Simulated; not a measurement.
# X-ray emission from the valence band of 1T-PtS₂ monolayer stretched by 2 %

1T-PtS₂ monolayer stretched by 2 %, with a = 3.614 Å in the plane. Calculated with the PBEsol functional (a plane-wave cutoff of 420 eV and 12 × 12 × 1 k-points). Each emission line was made from the density of states around the emitting atom, broadened by 0.2 eV (Gaussian, full width), by the core hole's lifetime and by 0.08 eV more for each eV of depth, for the lifetime of the hole that is left in the band, without transition matrix elements; energies count from the valence-band top, not from the core level.

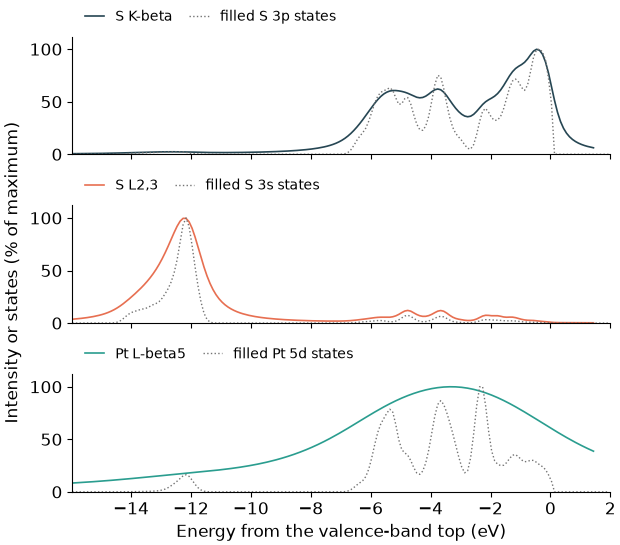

Maxima of at least 15 % of a line's height: S K-beta at −5.2 eV (61 %), −3.7 eV (62 %) and −0.4 eV (100 %); S L2,3 at −12.2 eV; Pt L-beta5 at −3.3 eV. Each line shows only some of the states around its own atom: S K-beta the p states of S; S L2,3 the s and d states of S (this run's projection holds S 3s alone); Pt L-beta5 the d states of Pt.

The run has no spin–orbit coupling, which matters for Pt.

The run (SCF, states at listed k-points and DOS, PBEsol, PtS2, 3 atoms, k-mesh 12×12×1, cutoff 420 eV) took 8.6 s on 4 threads of Intel Xeon at 2.50GHz (Skylake/Cascade Lake), shared host.
